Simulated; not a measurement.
# Magnetic state of EuN from several starts

Does EuN prefer parallel or opposed moments?

Main program and level: unnamed code; LDA with U = 3.6 eV on Eu f; plane-wave spin-polarised DFT, collinear, default PAW files, self-consistent single point.

## (1) The structure

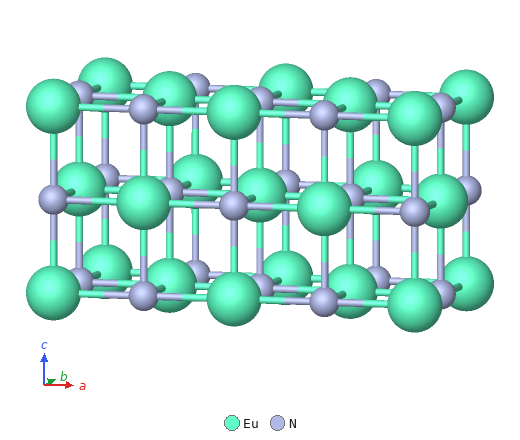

Start, viewed slightly off an axis; europium green, nitrogen light blue. 2×1×1 cells are drawn. This picture shows the conventional cell, with its axes. Some periodic images of atoms are drawn too.

## (2) Run 1 (ferro +)

The density is converged from the given moments; the state reached depends on that start.

All moments start parallel, the simplest order.

File input.yaml:

```yaml
crystal:
  lattice:
    - [0.0, 2.507, 2.507]
    - [2.507, 0.0, 2.507]
    - [2.507, 2.507, 0.0]
  atoms:
    - { symbol: Eu, position: [0.0, 0.0, 0.0], spin: 7.0 }
    - { symbol: "N", position: [0.5, 0.5, 0.5] }
magnetization:
  spin_polarized: true
kpoints:
  mp_grid: { grid: [10, 10, 10] }
hamiltonian:
  xc: lda
  hubbard: { sites: [{ species: Eu, l: f, u_eff: 3.6 }] }
scf:
  occupations: { method: fermi_dirac, width: 0.1 }
  lower_state_search: "off"
checkpoint:
  write: ground.run
  compress: false
  write_wavefunctions: false
  write_every: 100000
```

Launch:

```sh
$ dft run input.yaml --threads 2 --pin off --max-ram 5120MiB --backend cpu --events-out ev --progress --plain --runs-dir out
```

Numbers of over 12 decimals in the logs are rounded to 6 here.

The program printed:

```text
Eu: projections on atomic orbitals take those of the free atom [Kr 4d10] 4f7 5s2 5p6 5d0 6s2, of charge +0.00 (hamiltonian.pseudopotentials.projection_atoms); the dataset's partial waves leave at most 1.0e-3 of an orbital's norm unspanned inside its sphere
N: projections on atomic orbitals take those of the free atom [He] 2s2 2p3, of charge +0.00 (hamiltonian.pseudopotentials.projection_atoms); the dataset's partial waves leave at most 9.3e-9 of an orbital's norm unspanned inside its sphere
Engine: dft, aarch64-unknown-linux-gnu
Pseudopotentials: kind: paw
Pseudopotential: Eu, paw, valence charge 17, recommended cutoff 420 eV (normal), Eu.paw
Pseudopotential: N, paw, valence charge 5, recommended cutoff 420 eV (normal), N.paw
Functional definition: SPW92
  exchange = slater_x
  correlation = pw_c
Crystal: 2 atoms, lattice volume = 31.513 Å³
Basis set: ecut = 420 eV, 609 PW (Γ)
Bands: 19, of which v1, the nominal top of the filled ones, is band 11 counted from 1 (10 counted from 0)
Symmetry: 48 space group operations
Space group: Fm-3m (ITA 225), of the structure as read, at distance tolerance 3.2e-5 Å
Magnetic group: BNS 225.116 (UNI 1618), of the structure as read, at distance tolerance 3.2e-5 Å
k-points: 47 of 1000
Non-local potential: Eu, projectors of the file, l = 0: 3, l = 1: 2, l = 2: 2, l = 3: 3
Non-local potential: N, projectors of the file, l = 0: 2, l = 1: 2, l = 2: 1
PAW form: soft (Blöchl's): semilocal exchange-correlation on the pseudo side does not see the compensation charge
PAW frozen core: Eu, regenerated for the run's functional, and the local potential with it (the file was generated under x = pbe(κ = 0.804, μ = 0.219515), c = pbe(β = 0.066725))
PAW frozen core: N, regenerated for the run's functional, and the local potential with it (the file was generated under x = pbe(κ = 0.804, μ = 0.219515), c = pbe(β = 0.066725))
PAW one-centre angular grid: Eu, 590 points (default); XC on 64 Gauss nodes
PAW one-centre angular grid: N, 110 points (default); XC on 64 Gauss nodes
Initial density: superposition of atomic densities (chi_scale 0.1, normalization cell)
Starting moments: Σ|m| = 7 μB on 1 of 2 sites
Initial wavefunctions: pseudopotential atomic-orbital guess
Functional: x = slater, c = lda
SCF iter   1: F=—  HF=-8940.304700 eV  |F-HF|=—  |Δ(HF+E_count)|=         —  Δρ=2.87e-1 (↑2.20e-1 ↓2.87e-1)  dr2=1.11e1  dr2_m=1.71e1  M=6.000 μB ∫|m|=6.384 μB  β_m=1.00  ethr=3.10e-3  ⟨swp⟩=5.2  Hψ=7460  notcnv=0
preconditioner: auto → Kerker (q_TF=auto, 2.570 Å⁻¹)  [metal: Δε(μ)=0.010 eV  Ē_g=13.335 eV  σ=0.100 eV  W_gap=0.02  n_scr=14 (ndim 8)  ℏωp=29.6 eV  f_vac=0.000  D(μ)=4.95/eV (n_scr^D=64)]
spin=Collinear: Kerker preconditioning applied to the charge; magnetization (m = ρ↑ − ρ↓) channel mixes plain (no charge-response kernel on spin).
SCF iter   2: F=—  HF=-8934.665673 eV  |F-HF|=—  |Δ(HF+E_count)|=    5.64e0  Δρ=1.18e-1 (↑1.18e-1 ↓4.86e-2)  dr2=1.51e0  dr2_m=1.89e0  M=6.514 μB ∫|m|=7.067 μB  β_m=1.00  ethr=3.10e-3  ⟨swp⟩=3.0  Hψ=4555  notcnv=0  defer=114
SCF iter   3: F=—  HF=-8935.386042 eV  |F-HF|=—  |Δ(HF+E_count)|=   7.20e-1  Δρ=3.03e-2 (↑3.03e-2 ↓2.59e-2)  dr2=1.13e0  dr2_m=6.55e-2  M=6.010 μB ∫|m|=6.772 μB  β_m=0.30  ethr=3.10e-3  ⟨swp⟩=3.0  Hψ=4073  notcnv=0  defer=109
SCF iter   4: F=—  HF=-8938.473767 eV  |F-HF|=—  |Δ(HF+E_count)|=    3.09e0  Δρ=2.15e-2 (↑2.15e-2 ↓1.38e-2)  dr2=2.10e-1  dr2_m=2.09e-2  M=6.160 μB ∫|m|=6.990 μB  β_m=1.00  ethr=3.10e-3  ⟨swp⟩=2.2  Hψ=3138  notcnv=0  defer=105
SCF iter   5: F=—  HF=-8940.005278 eV  |F-HF|=—  |Δ(HF+E_count)|=    1.53e0  Δρ=1.29e-2 (↑1.29e-2 ↓6.14e-3)  dr2=2.91e-2  dr2_m=2.22e-2  M=6.024 μB ∫|m|=6.933 μB  β_m=0.30  ethr=9.56e-4  ⟨swp⟩=2.8  Hψ=3911  notcnv=0  defer=98
SCF iter   6: F=—  HF=-8940.501417 eV  |F-HF|=—  |Δ(HF+E_count)|=   4.96e-1  Δρ=6.18e-3 (↑6.18e-3 ↓4.84e-3)  dr2=2.19e-2  dr2_m=3.88e-3  M=6.057 μB ∫|m|=7.021 μB  β_m=1.00  ethr=1.32e-4  ⟨swp⟩=2.3  Hψ=3605  notcnv=0  defer=97
SCF iter   7: F=—  HF=-8940.738577 eV  |F-HF|=—  |Δ(HF+E_count)|=   2.37e-1  Δρ=6.00e-3 (↑6.00e-3 ↓1.36e-3)  dr2=4.93e-3  dr2_m=3.64e-3  M=6.021 μB ∫|m|=6.994 μB  β_m=0.30  ethr=9.96e-5  ⟨swp⟩=2.4  Hψ=3447  notcnv=0  defer=95
SCF iter   8: F=—  HF=-8940.838107 eV  |F-HF|=—  |Δ(HF+E_count)|=   9.95e-2  Δρ=3.65e-3 (↑3.65e-3 ↓1.59e-3)  dr2=2.68e-3  dr2_m=1.58e-3  M=6.019 μB ∫|m|=7.000 μB  β_m=0.30  ethr=2.24e-5  ⟨swp⟩=2.0  Hψ=3352  notcnv=0  defer=98
SCF iter   9: F=—  HF=-8940.887612 eV  |F-HF|=—  |Δ(HF+E_count)|=   4.95e-2  Δρ=1.71e-3 (↑1.71e-3 ↓1.30e-3)  dr2=6.29e-5  dr2_m=6.45e-4  M=6.021 μB ∫|m|=7.012 μB  β_m=1.00  ethr=1.22e-5  ⟨swp⟩=2.1  Hψ=2724  notcnv=0  defer=96
SCF iter  10: F=—  HF=-8940.915058 eV  |F-HF|=—  |Δ(HF+E_count)|=   2.74e-2  Δρ=4.32e-4 (↑4.30e-4 ↓4.32e-4)  dr2=5.43e-6  dr2_m=5.18e-5  M=6.020 μB ∫|m|=7.019 μB  β_m=1.00  ethr=2.86e-7  ⟨swp⟩=3.0  Hψ=3445  notcnv=0  defer=96
SCF iter  11: F=—  HF=-8940.927047 eV  |F-HF|=—  |Δ(HF+E_count)|=   1.20e-2  Δρ=2.65e-4 (↑2.04e-4 ↓2.65e-4)  dr2=1.48e-6  dr2_m=1.51e-5  M=6.018 μB ∫|m|=7.022 μB  β_m=0.30  ethr=2.47e-8  ⟨swp⟩=3.1  Hψ=3521  notcnv=0  defer=93
Mixer restart at iter 11: flushing history
spin-set hold released at iteration 11 (settled: charge residual and site-moment steps within their bounds): the magnetisation degrees of freedom join the quasi-Newton model from the next iteration; the mixer history was flushed
SCF iter  12: F=—  HF=-8940.932732 eV  |F-HF|=—  |Δ(HF+E_count)|=   5.69e-3  Δρ=3.21e-4 (↑2.10e-4 ↓3.21e-4)  dr2=8.52e-6  dr2_m=1.80e-5  M=6.018 μB ∫|m|=7.023 μB  β_m=0.65  ethr=6.73e-9  ⟨swp⟩=3.2  Hψ=3634  notcnv=0  defer=93
SCF iter  13: F=—  HF=-8940.938653 eV  |F-HF|=—  |Δ(HF+E_count)|=   5.92e-3  Δρ=1.78e-3 (↑1.78e-3 ↓2.49e-4)  dr2=8.66e-4  dr2_m=2.57e-4  M=6.015 μB ∫|m|=7.015 μB  β_m=0.49  ethr=6.73e-9  ⟨swp⟩=3.7  Hψ=4420  notcnv=0  defer=93
SCF iter  14: F=—  HF=-8940.938558 eV  |F-HF|=—  |Δ(HF+E_count)|=   9.51e-5  Δρ=5.21e-4 (↑5.21e-4 ↓1.94e-4)  dr2=3.99e-5  dr2_m=3.47e-5  M=6.016 μB ∫|m|=7.021 μB  β_m=0.75  ethr=6.73e-9  ⟨swp⟩=3.3  Hψ=3487  notcnv=0  defer=100
SCF iter  15: F=—  HF=-8940.938574 eV  |F-HF|=—  |Δ(HF+E_count)|=   1.54e-5  Δρ=4.85e-4 (↑4.85e-4 ↓7.90e-5)  dr2=6.73e-5  dr2_m=1.92e-5  M=6.016 μB ∫|m|=7.021 μB  β_m=0.87  ethr=6.73e-9  ⟨swp⟩=2.1  Hψ=2403  notcnv=0  defer=100
SCF iter  16: F=—  HF=-8940.938569 eV  |F-HF|=—  |Δ(HF+E_count)|=   4.58e-6  Δρ=3.36e-5 (↑3.36e-5 ↓9.68e-6)  dr2=4.40e-7  dr2_m=6.45e-8  M=6.017 μB ∫|m|=7.022 μB  β_m=0.81  ethr=6.73e-9  ⟨swp⟩=2.6  Hψ=2846  notcnv=0  defer=100
SCF iter  17: F=-8940.938569 eV  HF=-8940.938569 eV  |F-HF|=2.69e-8  |Δ(HF+E_count)|=   5.19e-8  Δρ=1.43e-5 (↑1.43e-5 ↓4.28e-6)  dr2=3.79e-8  dr2_m=1.69e-8  M=6.017 μB ∫|m|=7.023 μB  ethr=4.55e-10  ⟨swp⟩=4.8  Hψ=6737  notcnv=0
SCF 1 converged in 17 iterations: F = -8940.938569 eV  dr2 = 3.79e-8
  greatest PAW one-centre occupation: 1.001 electrons in one spin orbital (limit 2), on the Eu atom at site 0 (counted from 0), in its partial waves of l = 0
SCF converged after 17 iterations
Magnetization: 6.0167 μB (14.0084 up, 7.9916 down)
Absolute magnetization: 7.0226 μB (∫|ρ↑−ρ↓|, with the PAW one-centre terms)
Spin contamination: 0.4124 ħ² per cell (⟨S²⟩ above its minimum at these occupations)
Per-site moments (μB) at R_I (Å): [(6.293040, 1.034138), (-0.492434, 1.034138)]
Free energy (F): -8940.938569 eV
Harris-Foulkes:  -8940.938569 eV  (|F-HF|=2.69e-8)
Internal energy: -8940.872789 eV  (E = F + TS)
E sigma→0 (E₀):  -8940.905679 eV
Entropy (-TS):   -0.065780 eV (-32.890 meV/atom)
Fermi energy:    12.873151 eV
--- Per-component energies (eV) ---
  E_band       = 66.957205
  E_kinetic    = 493.196814
  E_local      = -1737.604029  (includes V_loc(G=0)·N_el)
  E_nonlocal   = 502.878332
  E_hartree    = 667.624022
  E_xc         = -241.654966
  E_vxc        = -286.742105  (∫ρ·V_xc dr)
  E_hubbard    = 0.853642  (on-site DFT+U / exact-exchange correction)
  E_vhub       = -10.104128  (the Hubbard potential's part of the band-sum identity)
  E_paw        = -6294.114534  (= ΣΔE_a)
  E_vpaw       = -229.907370  (= ΣTr[D̂ρ^β])
  E_aug_tail   = 0.000088  (compensation charges beyond the density's cutoff)
  E_ewald      = -2333.267092
  E_core_change = 1.214932  (= ΣΔE_core)
  E_smearing   = -0.065780  (= −TS)
  E_closure    = -0.000000  (closes the sum)
  Σ components = -8940.938569   (vs F -8940.938569, Δ=0.00e0)
Occupation matrices written to <dir>
```

It took 3.3 s on 2 threads of Arm Neoverse V1, shared host; peak memory 0.32 GiB; 6.1 s of CPU time.

In the SCF lines HF is the Harris–Foulkes energy and dr2 the Hartree energy of the density residual, in eV; the loop may stop once dr2 is under the threshold and the program's other checks hold. Hψ counts applications of the Hamiltonian.

Site moment by atom:

```tsv
atom	site moment (μB)
Eu1	6.29
N2	-0.49
```

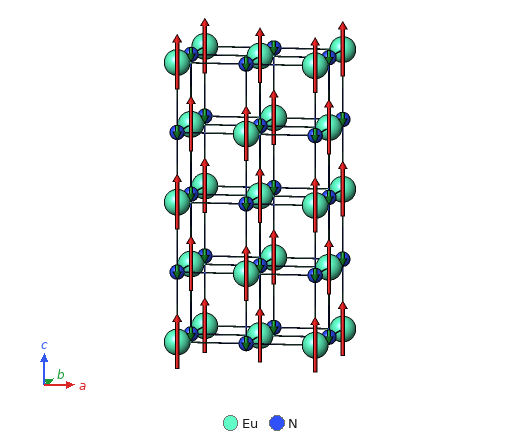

Site moment as arrows, the longest 6.29 μB. Up and down stand for the sign. Arrows give size and sign along the axis of quantisation, drawn up and down the page. Each arrow also spans its atom, so small moments look longer than they are. The two directions have two colours. 1×1×2 conventional cells are drawn. Some periodic images of atoms are drawn too.

The run ends ferromagnetic, with moments up to 6.29 μB.

(Part 1 of 2 ends here.)

[Logs and program files are shortened in this print: banners, set-up blocks, solver, clock and traceback lines can be left out without a mark of their own.]

[Logs are printed without paths, hosts, clocks, repeated set-up lines and the standing remarks that a program may print on its own settings, such as how far it seeks lower states.]

[Hosts, paths, dates, database ids (printed as entryN), source tags and the programs' standing remarks are cut or masked in the printed files.]

[Where a cell is said to come from a database of computed structures, the database is the Materials Project.]
